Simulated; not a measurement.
# The refractive index n and extinction coefficient k of AgBr

AgBr (space group Fm3̄m, No. 225); a = 5.740 Å. The run used r²SCAN, from independent transitions between the bands, on a mesh of 9 × 9 × 9 k-points, with Gaussian lines of 0.17 eV full width. The curves follow from the dielectric function.

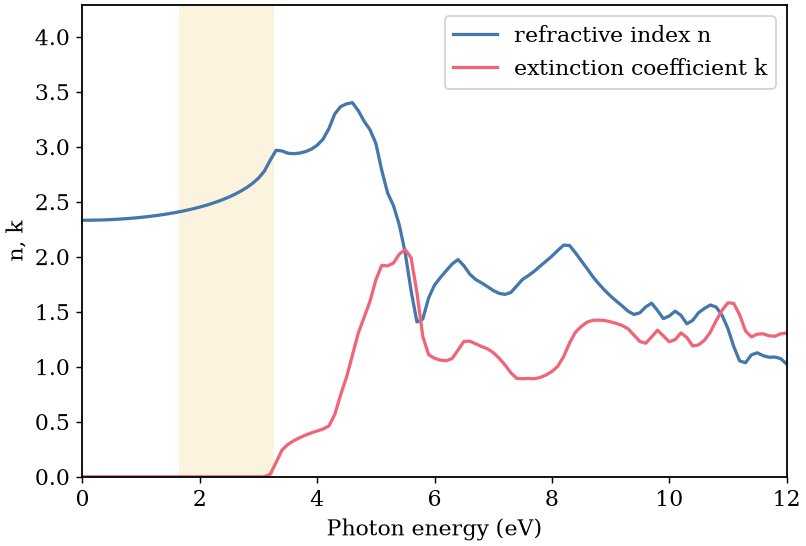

Far below the gap n is 2.33, and at 2 eV it has grown to 2.45. The smallest vertical gap on the mesh is 3.29 eV. n is largest at 4.6 eV, with 3.40. k, which sets how fast the wave dies away, is largest at 5.5 eV (2.07). Visible light is shaded.

Small bumps, above all near the onset, can be left over from the k-mesh. Excitons are missing, so measured absorption is stronger near its onset. Local fields are left out too. The smallest gap of all, 1.37 eV on the mesh, is indirect; the weak absorption that sets in there needs phonons and is missing here. r²SCAN as a rule gives too small gaps, so direct absorption probably starts at a higher energy in the real crystal.

Unless a measurement is named, the values are calculated.

Measured cost: 29 s on 2 threads of Arm Neoverse V2, shared host (SCF and optical response, r2SCAN, AgBr, 2 atoms, k-mesh 7×7×7, cutoff 500 eV, dense mesh 9×9×9).
